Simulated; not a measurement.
# AlN (F-43m): from the cell to its phonons

Wanted: phonon frequencies of AlN (F-43m) and what follows from them.

Program: an electronic-structure code. Level of theory: DFT LDA, scalar-relativistic, plane waves, PAW; PAW set soft_1. Results are calculated unless marked as measured.

**1. Set-up**

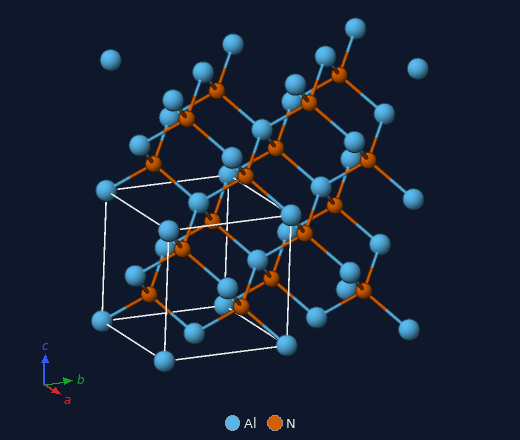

The starting structure, seen slightly off an axis (aluminium blue, nitrogen orange). 1×2×2 cells are drawn. This picture shows the conventional cell, with its axes. Bonds to atoms that aren't drawn are left out. Some periodic images of atoms are drawn too.

Coordinates:

```cif
data_structure
_symmetry_space_group_name_H-M 'F-43m'
_symmetry_Int_Tables_number 216
_cell_length_a 4.3680
_cell_length_b 4.3680
_cell_length_c 4.3680
_cell_angle_alpha 90.000
_cell_angle_beta 90.000
_cell_angle_gamma 90.000
_cell_volume 83.34
loop_
_atom_site_label
_atom_site_type_symbol
_atom_site_symmetry_multiplicity
_atom_site_Wyckoff_symbol
_atom_site_fract_x
_atom_site_fract_y
_atom_site_fract_z
_atom_site_occupancy
Al1 Al 4 a 0.00000 0.00000 0.00000 1
N1 N 4 c 0.25000 0.25000 0.25000 1
```

**2. Bringing the structure to rest**

The cell and atoms are relaxed, since residual forces and stress would shift the frequencies.

input.yaml reads:

```yaml
crystal:
  lattice:
    - [0.0, 2.1839935596, 2.1839935596]
    - [2.1839935596, 0.0, 2.1839935596]
    - [2.1839935596, 2.1839935596, 0.0]
  atoms:
    - { symbol: Al, position: [0.0, 0.0, 0.0] }
    - { symbol: "N", position: [0.75, 0.75, 0.75] }
kpoints:
  mp_grid: { grid: [8, 8, 8] }
hamiltonian:
  xc: lda
  pseudopotentials: { kind: paw, paw: { folder: soft_1 }, xc_functional: pbe }
scf:
  occupations: { method: gaussian, width: 0.02 }
output:
  forces: true
  stress: true
  eigenvalues: true
relax:
  adjacent_minimum: "off"
  f_tol: 0.005
  max_steps: 80
  cell: { stress_tol: 0.05 }
```

Started as:

```sh
$ dft run input.yaml --threads 4 --pin off --max-ram 10240MiB --backend cpu --events-out ev --progress --plain --runs-dir out
```

Numbers of over 12 decimals in the logs are rounded to 6 here.

The program printed:

```text
Engine: dft, x86_64-unknown-linux-gnu
Pseudopotentials: kind: paw
Pseudopotential: Al, paw, valence charge 3, recommended cutoff 420 eV (normal), soft_1/Al.paw
Pseudopotential: N, paw, valence charge 5, recommended cutoff 420 eV (normal), soft_1/N.paw
Functional definition: SPW92
  exchange = slater_x
  correlation = pw_c
Crystal: 2 atoms, lattice volume = 20.835 Å³
Basis set: ecut = 420 eV, 411 PW (Γ)
Bands: 8, of which v1, the nominal top of the filled ones, is band 4 counted from 1 (3 counted from 0)
Symmetry: 24 space group operations
Space group: F-43m (ITA 216), of the structure as read, at distance tolerance 2.8e-5 Å
k-points: 29 of 512 (time reversal used)
Non-local potential: Al, projectors of the file, l = 0: 2, l = 1: 2, l = 2: 1
Non-local potential: N, projectors of the file, l = 0: 2, l = 1: 2, l = 2: 1
PAW form: soft (Blöchl's): semilocal exchange-correlation on the pseudo side does not see the compensation charge
PAW frozen core: Al, regenerated for the run's functional, and the local potential with it (the file was generated under x = pbe(κ = 0.804, μ = 0.219515), c = pbe(β = 0.066725))
PAW frozen core: N, regenerated for the run's functional, and the local potential with it (the file was generated under x = pbe(κ = 0.804, μ = 0.219515), c = pbe(β = 0.066725))
PAW one-centre angular grid: Al, 110 points (default); XC on 64 Gauss nodes
PAW one-centre angular grid: N, 110 points (default); XC on 64 Gauss nodes
Initial density: superposition of atomic densities (chi_scale 0.1, normalization cell, long waves kept (reshape's long-wave potential 0.00 eV rms))
Initial wavefunctions: pseudopotential atomic-orbital guess
Functional: x = slater, c = lda
SCF iter   1: F=—  HF=-891.282943 eV  |F-HF|=—  |Δ(HF+E_count)|=         —  Δρ=1.34e-1  dr2=4.56e0  ethr=3.10e-3  ⟨swp⟩=4.6  Hψ=1686  notcnv=0
preconditioner: auto → none  [insulator: Δε(μ)=5.576 eV  Ē_g=16.420 eV  σ=0.020 eV  W_gap=1.00  n_scr=0 (ndim 8)  ℏωp=23.0 eV  f_vac=0.000  D(μ)=0.00/eV (n_scr^D=0)  ε∞_Penn≈3.0]
SCF iter   2: F=—  HF=-890.058770 eV  |F-HF|=—  |Δ(HF+E_count)|=    1.22e0  Δρ=7.75e-2  dr2=7.72e-1  ethr=3.10e-3  ⟨swp⟩=3.0  Hψ=771  notcnv=0
SCF iter   3: F=—  HF=-889.826806 eV  |F-HF|=—  |Δ(HF+E_count)|=   2.32e-1  Δρ=2.20e-2  dr2=5.20e-2  ethr=3.10e-3  ⟨swp⟩=2.4  Hψ=566  notcnv=0
SCF iter   4: F=—  HF=-889.806872 eV  |F-HF|=—  |Δ(HF+E_count)|=   1.99e-2  Δρ=1.01e-3  dr2=7.82e-5  ethr=6.50e-4  ⟨swp⟩=2.0  Hψ=347  notcnv=0
SCF iter   5: F=—  HF=-889.806833 eV  |F-HF|=—  |Δ(HF+E_count)|=   3.90e-5  Δρ=2.83e-4  dr2=5.63e-6  ethr=9.78e-7  ⟨swp⟩=2.0  Hψ=342  notcnv=0
SCF iter   6: F=-889.806830 eV  HF=-889.806830 eV  |F-HF|=4.44e-8  |Δ(HF+E_count)|=   3.47e-6  Δρ=2.95e-5  dr2=8.70e-8  ethr=1.25e-9  ⟨swp⟩=2.2  Hψ=868  notcnv=0
SCF 1 converged in 6 iterations: F = -889.806830 eV  dr2 = 8.70e-8
  greatest PAW one-centre occupation: 0.782 electrons in one spin orbital (limit 2), on the N atom at site 1 (counted from 0), in its partial waves of l = 0
relax step   1: F+E_penalty+E_count = -889.80682971 eV  Δ(F+E_penalty+E_count) = +0.000e0 eV  max|allowed force component| = 1.850e-16 eV/Å  Δτ_max = 0.0000 Å  P = -3.628 GPa  Ω = 20.835 Å³  (6 SCF iters, dr2 threshold 1.00e-7 eV, accepted)
Crystal: 2 atoms, lattice volume = 20.651 Å³
Initial density: handed on by an earlier stage of this run
Initial wavefunctions: those handed on with the density
iter 1 solved again at ethr=1.27e-5 eV; its pass at ethr=3.10e-3 eV (dr2=1.02e-3 eV) is discarded
SCF iter   1: F=—  HF=-889.810712 eV  |F-HF|=—  |Δ(HF+E_count)|=         —  Δρ=2.08e-3  dr2=1.03e-3  ethr=1.27e-5  ⟨swp⟩=1.0  Hψ=1885  notcnv=0
preconditioner: auto → none  [insulator: Δε(μ)=3.277 eV  Ē_g=15.314 eV  σ=0.020 eV  W_gap=1.00  n_scr=0 (ndim 8)  ℏωp=23.1 eV  f_vac=0.000  D(μ)=0.00/eV (n_scr^D=0)  ε∞_Penn≈3.3]
SCF iter   2: F=—  HF=-889.810441 eV  |F-HF|=—  |Δ(HF+E_count)|=   2.71e-4  Δρ=1.03e-3  dr2=1.57e-4  ethr=1.27e-5  ⟨swp⟩=2.2  Hψ=437  notcnv=0
SCF iter   3: F=—  HF=-889.810390 eV  |F-HF|=—  |Δ(HF+E_count)|=   5.08e-5  Δρ=1.91e-4  dr2=5.23e-6  ethr=1.96e-6  ⟨swp⟩=2.6  Hψ=341  notcnv=0
SCF iter   4: F=-889.810386 eV  HF=-889.810386 eV  |F-HF|=4.72e-9  |Δ(HF+E_count)|=   3.68e-6  Δρ=1.27e-5  dr2=1.60e-8  ethr=2.50e-9  ⟨swp⟩=2.7  Hψ=871  notcnv=0
SCF 2 converged in 4 iterations: F = -889.810386 eV  dr2 = 1.60e-8
relax step   2: F+E_penalty+E_count = -889.81038619 eV  Δ(F+E_penalty+E_count) = -3.556e-3 eV  max|allowed force component| = 1.041e-16 eV/Å  Δτ_max = 0.0000 Å  P = -1.827 GPa  Ω = 20.651 Å³  energy of the carried Pulay correction = +4.295e-4 eV  (4 SCF iters, dr2 threshold 2.00e-7 eV, accepted)
Crystal: 2 atoms, lattice volume = 20.469 Å³
iter 1 solved again at ethr=1.31e-5 eV; its pass at ethr=3.10e-3 eV (dr2=1.05e-3 eV) is discarded
SCF iter   1: F=—  HF=-889.812177 eV  |F-HF|=—  |Δ(HF+E_count)|=         —  Δρ=2.13e-3  dr2=1.06e-3  ethr=1.31e-5  ⟨swp⟩=1.0  Hψ=1888  notcnv=0
preconditioner: auto → none  [insulator: Δε(μ)=3.282 eV  Ē_g=15.401 eV  σ=0.020 eV  W_gap=1.00  n_scr=0 (ndim 8)  ℏωp=23.2 eV  f_vac=0.000  D(μ)=0.00/eV (n_scr^D=0)  ε∞_Penn≈3.3]
SCF iter   2: F=—  HF=-889.811895 eV  |F-HF|=—  |Δ(HF+E_count)|=   2.82e-4  Δρ=1.03e-3  dr2=1.57e-4  ethr=1.31e-5  ⟨swp⟩=2.2  Hψ=438  notcnv=0
SCF iter   3: F=—  HF=-889.811845 eV  |F-HF|=—  |Δ(HF+E_count)|=   5.00e-5  Δρ=1.91e-4  dr2=5.14e-6  ethr=1.96e-6  ⟨swp⟩=2.6  Hψ=338  notcnv=0
SCF iter   4: F=-889.811841 eV  HF=-889.811841 eV  |F-HF|=4.95e-9  |Δ(HF+E_count)|=   3.76e-6  Δρ=1.32e-5  dr2=1.68e-8  ethr=2.50e-9  ⟨swp⟩=2.6  Hψ=876  notcnv=0
SCF 3 converged in 4 iterations: F = -889.811841 eV  dr2 = 1.68e-8
  greatest PAW one-centre occupation: 0.783 electrons in one spin orbital (limit 2), on the N atom at site 1 (counted from 0), in its partial waves of l = 0
relax step   3: F+E_penalty+E_count = -889.81184138 eV  Δ(F+E_penalty+E_count) = -1.455e-3 eV  max|allowed force component| = 1.041e-16 eV/Å  Δτ_max = 0.0000 Å  P = +0.046 GPa  Ω = 20.469 Å³  energy of the carried Pulay correction = +8.616e-4 eV  (4 SCF iters, dr2 threshold 2.00e-7 eV, accepted)
Initial wavefunctions: pseudopotential atomic-orbital guess (no wavefunctions were taken with the density)
iter 1 solved again at ethr=4.71e-8 eV; its pass at ethr=3.10e-3 eV (dr2=3.77e-6 eV) is discarded
SCF iter   1: F=—  HF=-889.811036 eV  |F-HF|=—  |Δ(HF+E_count)|=         —  Δρ=9.52e-5  dr2=2.92e-7  ethr=4.71e-8  ⟨swp⟩=2.8  Hψ=2381  notcnv=0
preconditioner: auto → none  [insulator: Δε(μ)=3.249 eV  Ē_g=15.385 eV  σ=0.020 eV  W_gap=1.00  n_scr=0 (ndim 8)  ℏωp=23.2 eV  f_vac=0.000  D(μ)=0.00/eV (n_scr^D=0)  ε∞_Penn≈3.3]
SCF iter   2: F=—  HF=-889.811035 eV  |F-HF|=—  |Δ(HF+E_count)|=   1.03e-6  Δρ=4.47e-5  dr2=8.26e-8  ethr=3.65e-9  ⟨swp⟩=2.6  Hψ=339  notcnv=0
SCF iter   3: F=—  HF=-889.811035 eV  |F-HF|=—  |Δ(HF+E_count)|=   1.89e-8  Δρ=1.88e-5  dr2=1.39e-8  ethr=1.03e-9  ⟨swp⟩=2.0  Hψ=318  notcnv=0
SCF iter   4: F=—  HF=-889.811035 eV  |F-HF|=—  |Δ(HF+E_count)|=   2.54e-9  Δρ=1.21e-6  dr2=6.67e-11  ethr=1.73e-10  ⟨swp⟩=2.7  Hψ=344  notcnv=0
SCF iter   5: F=-889.811035 eV  HF=-889.811035 eV  |F-HF|=0.00e0  |Δ(HF+E_count)|=  3.08e-11  Δρ=1.87e-8  dr2=4.17e-14  ethr=1.00e-12  ⟨swp⟩=4.6  Hψ=717  notcnv=0
SCF 4 converged in 5 iterations: F = -889.811035 eV  dr2 = 4.17e-14
relax step   4: F+E_penalty+E_count = -889.81103533 eV  Δ(F+E_penalty+E_count) = +8.061e-4 eV  max|allowed force component| = 1.180e-16 eV/Å  Δτ_max = 0.0000 Å  P = -0.027 GPa  Ω = 20.469 Å³  stress off target by 2.68e-2 GPa  SCF on the basis re-selected at this cell (its energy is not comparable with the rows above)  (5 SCF iters)
basis re-selected at this cell: Δ(F+E_penalty+E_count) = +8.061e-4 eV, ΔP = -0.073 GPa vs the last step (what re-selecting the basis moved, of the pressure what is left beyond the Pulay correction that the steps carried, after the strain that the cell walked since its last selection, with what the two solves' SCF thresholds leave and, on support functions, any second-order correction that the steps lacked; it is no m [...]
SCF converged after 5 iterations
Free energy (F): -889.811035 eV
Harris-Foulkes:  -889.811035 eV  (|F-HF|=0.00e0)
Internal energy: -889.811035 eV  (E = F + TS)
E sigma→0 (E₀):  -889.811035 eV
Fermi energy:    8.479241 eV
--- Per-component energies (eV) ---
  E_band       = 14.518910
  E_kinetic    = 156.776257
  E_local      = -208.063431  (includes V_loc(G=0)·N_el)
  E_nonlocal   = 46.756090
  E_hartree    = 75.724675
  E_xc         = -98.120985
  E_vxc        = -106.822848  (∫ρ·V_xc dr)
  E_paw        = -564.659809  (= ΣΔE_a)
  E_vpaw       = -25.577399  (= ΣTr[D̂ρ^β])
  E_aug_tail   = 0.000892  (compensation charges beyond the density's cutoff)
  E_ewald      = -298.360485
  E_core_change = 0.135761  (= ΣΔE_core)
  E_smearing   = -0.000000  (= −TS)
  E_closure    = 0.000000  (closes the sum)
  Σ components = -889.811035   (vs F -889.811035, Δ=0.00e0)
--- Forces (eV/Å), atoms counted from 1 ---
  atom   1  Al     0.00000000     0.00000000     0.00000000
  atom   2  N     -0.00000000    -0.00000000    -0.00000000
  max |Σ_I F_I| component: 9.71e-17 eV/Å
--- Stress (GPa, compression-positive) ---
       -0.026850       0.000000       0.000000
        0.000000      -0.026850       0.000000
        0.000000       0.000000      -0.026850
  P = ⅓ Tr σ = -0.0268 GPa (-0.268 kbar)
--- Band table (eV; the first three rows and the last of 29) ---
  k-point 0: bands = ["-8.0594", "6.8545", "6.8545", "6.8545", "11.2403", "19.3834", "19.3834", "19.3834"]
  k-point 1: bands = ["-7.8231", "5.6810", "6.7755", "6.7755", "12.1549", "18.8188", "19.5545", "19.5545"]
  k-point 2: bands = ["-7.1713", "3.5721", "6.5968", "6.5968", "13.4322", "17.8227", "19.1292", "19.1292"]
  k-point 28: bands = ["-5.1568", "3.0218", "3.3266", "4.0998", "12.8569", "18.1935", "18.8581", "19.0827"]
--- Relaxed structure (3 steps of the walk, 3 accepted, 1 SCFs on fresh bases) ---
  F+E_penalty+E_count = -889.81103533 eV   max|allowed force component| = 1.180e-16 eV/Å   (the final SCF, on the basis selected at the relaxed cell)
  cell:  # Å, volume = 20.4686 Å³
    - [0, 2.171133, 2.171133]
    - [2.171133, 0, 2.171133]
    - [2.171133, 2.171133, 0]
  atoms:
    - { symbol: Al, position: [0, 0, 0] }
    - { symbol: N, position: [0.750000, 0.750000, 0.750000] }
```

Elapsed: 0.72 s, on 4 threads of AMD EPYC 9R14 (Zen 4), shared host; peak memory 0.42 GiB.

Step by step:

```csv
step,energy less that of the first step (eV),largest force component (eV/Å),pressure (GPa),volume (Å³)
1,0.0000,0.0000,-3.63,20.83
2,-0.0036,0.0000,-1.83,20.65
3,-0.0050,0.0000,0.05,20.47
4*,-0.0042,0.0000,-0.03,20.47
```

Relaxation steps marked * repeat the geometry before them on a plane-wave basis chosen anew for their cell, so energy and pressure can jump there.

The run keeps the 24 symmetry operations that it works with, so distortions that break them were not tested.

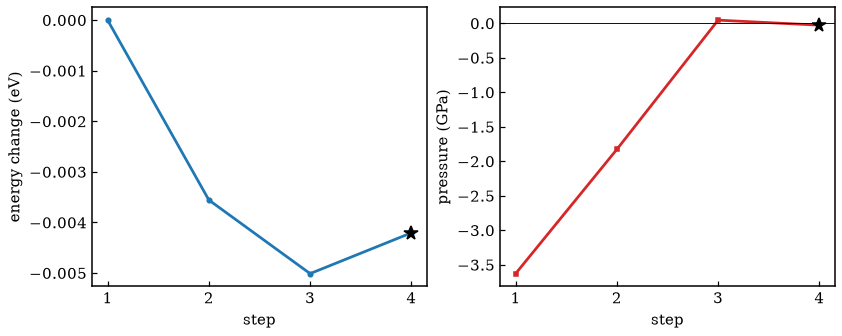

Energy and pressure along the relaxation. Stars mark steps on a basis chosen anew.

```csv
"conventional cell, symmetrised",before,after,change
a (Å),4.368,4.342,-0.6 %
b (Å),4.368,4.342,-0.6 %
c (Å),4.368,4.342,-0.6 %
volume (Å³/atom),10.42,10.23,-1.8 %
```

The relaxed structure:

```cif
data_structure
_symmetry_space_group_name_H-M 'P 1'
_symmetry_Int_Tables_number 1
_cell_length_a 3.0704
_cell_length_b 3.0704
_cell_length_c 3.0704
_cell_angle_alpha 60.000
_cell_angle_beta 60.000
_cell_angle_gamma 60.000
_cell_volume 20.47
loop_
_atom_site_label
_atom_site_type_symbol
_atom_site_fract_x
_atom_site_fract_y
_atom_site_fract_z
_atom_site_occupancy
Al1 Al 0.00000 0.00000 0.00000 1
N2 N 0.75000 0.75000 0.75000 1
```

This step gave:

```
pressure           : -0.02685 GPa
gap on the k-mesh  : 3.249 eV
volume per atom    : 10.23 Å³
direct gap on mesh : 4.386 eV
```

In this step the volume went from 10.42 to 10.23 Å³/atom.

**3. Relaxing to small forces for the phonons**

Phonons need a cell at rest on their own settings, so the relaxation is repeated with tight tolerances on forces and stress on the k mesh and occupations of the first response run.

input.yaml, the sections that differ from step 2:

```yaml
crystal:
  lattice:
    - [0.0, 2.1711328631, 2.1711328631]
    - [2.1711328631, 0.0, 2.1711328631]
    - [2.1711328631, 2.1711328631, 0.0]
  atoms:
    - { symbol: Al, position: [0.0, 0.0, 0.0] }
    - { symbol: "N", position: [0.75, 0.75, 0.75] }
scf:
  occupations: { method: fixed }
relax:
  adjacent_minimum: "off"
  f_tol: 0.001
  max_steps: 60
  cell: { stress_tol: 0.01 }
# kpoints, hamiltonian, output: as in step 2
```

The program printed:

```text
[...]
Crystal: 2 atoms, lattice volume = 20.469 Å³
Basis set: ecut = 420 eV, 411 PW (Γ)
Bands: 8, of which v1, the nominal top of the filled ones, is band 4 counted from 1 (3 counted from 0)
Symmetry: 24 space group operations
[...]
k-points: 29 of 512 (time reversal used)
[...]
P = ⅓ Tr σ = 0.0018 GPa (0.018 kbar)
--- Band table (eV; the first three rows and the last of 29) ---
[...]
--- Relaxed structure (3 steps of the walk, 3 accepted, 1 SCFs on fresh bases) ---
[...]
cell:  # Å, volume = 20.4659 Å³
    - [0, 2.171035, 2.171035]
    - [2.171035, 0, 2.171035]
    - [2.171035, 2.171035, 0]
  atoms:
    - { symbol: Al, position: [0, 0, 0] }
    - { symbol: N, position: [0.750000, 0.750000, 0.750000] }
[key lines of the parts left out:]
SCF converged after 4 iterations
Free energy (F): -889.811042 eV
Fermi energy:    6.855952 eV
```

It took 0.66 s on 4 threads; peak memory 0.41 GiB; 1.8 s of CPU time.

Little changed from the start: no atom moved by 0.005 Å and no cell edge by 0.1 %.

Numbers from this step:

| Item | Value |
| --- | --- |
| pressure | 0.001788 GPa |
| gap on the k-mesh | 3.250 eV |
| direct gap on mesh | 4.387 eV |

The forces vanish by symmetry and the pressure is 0.002 GPa, within the tolerances set. The cell now holds 10.23 Å³/atom.

[end of part 1 of 3]

[Logs are printed without paths, hosts, clocks, repeated set-up lines and the standing remarks that a program may print on its own settings, such as how far it seeks lower states.]

[Hosts, paths, dates, database ids (printed as entryN), source tags and the programs' standing remarks are cut or masked in the printed files.]
